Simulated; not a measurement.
# How the field shapes the ⁹³Nb line of KNbF₆

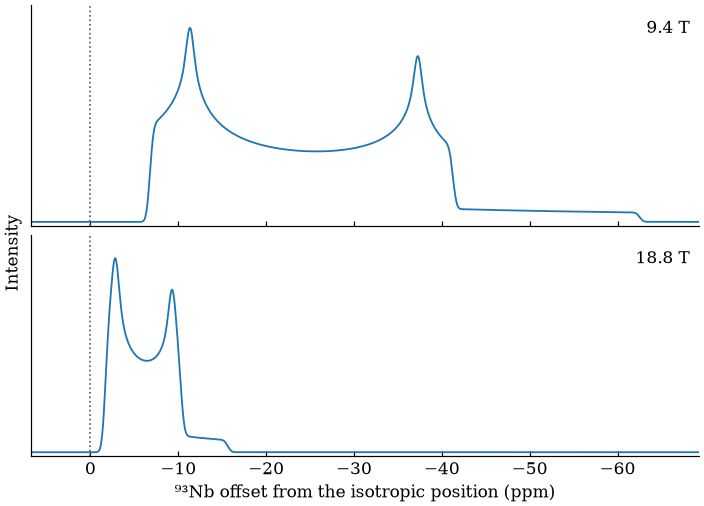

KNbF₆ (space group P4₂/mcm, No. 132). The field gradients at the nuclei come from a PBEsol calculation by the program. ⁹³Nb has spin 9/2. Drawn is its central transition under fast spinning, to second order in the quadrupolar coupling, with 0.76 ppm of broadening; dotted lines mark the isotropic shift.

| site | neighbours | atoms in the computed cell | C_Q (MHz) | η |
| --- | --- | --- | --- | --- |
| Nb | six F at 1.90 to 1.91 Å | 2 | 13.17 | 0.13 |

One site gives one such line: its steps and horns come from crystallites in all orientations, not from several sites. The second-order effect pulls the line to the right of its isotropic position, the centre of gravity of Nb by 25.1 ppm at 9.4 T and by 6.3 ppm at 18.8 T. In ppm it falls with the square of the field, so the width shrinks by the same factor, 4.0. The run says nothing on whether this crystal structure is the stable one.

Cost of the run (SCF and fields at the nuclei, PBEsol, KNbF6, 16 atoms, k-mesh 3×3×2, cutoff 420 eV): 4 s of wall time on 4 threads of Intel Xeon Platinum 8488C (Sapphire Rapids), shared host.
